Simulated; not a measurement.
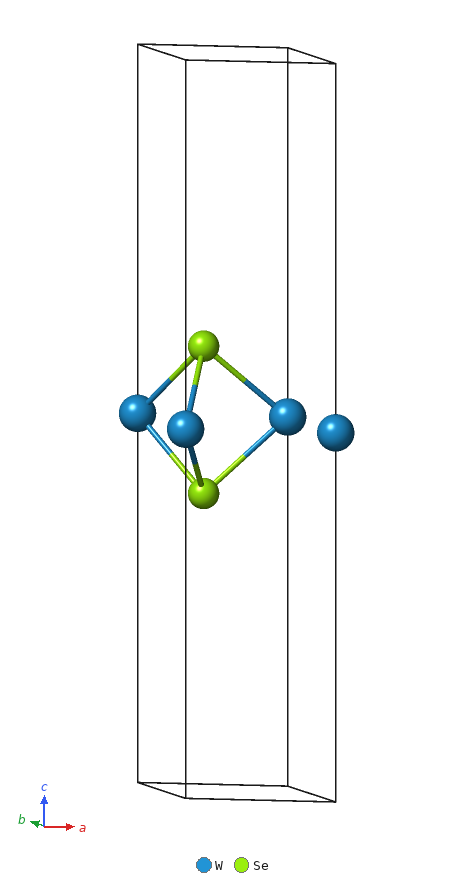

Structure drawing (ball-and-stick), viewed from the side at a slight tilt. The parallelepiped is the simulation cell.

WSe2, a = 3.44 Å, b = 3.35 Å, c = 16.66 Å, α = 90.00°, β = 90.00°, γ = 120.92°.

Run with an electronic-structure code, DFT PBEsol, scalar-relativistic, plane waves, PAW and these settings: a basis cut at 420 eV, k-point mesh 12×12×2, Gaussian smearing of 0.05 eV, no spin polarisation.

### How large a gap does the method give, if there is one?

A semiconductor at this level, with a gap of 1.34 eV on the k-mesh (the true edges may lie between mesh points, so the gap can be somewhat smaller).

Its origin is a structure listed in the Materials Project. The cell was then strained or its atoms displaced on purpose. An electronic-structure calculation with the program was run on it.

Time and hardware: the PBEsol single point behind this (3 atoms in its input) took 56 s of wall time on one thread of Intel Xeon at 2.5 GHz (Skylake/Cascade Lake), with a peak memory of 0.6 GiB. The host was shared, and the program was a development build.
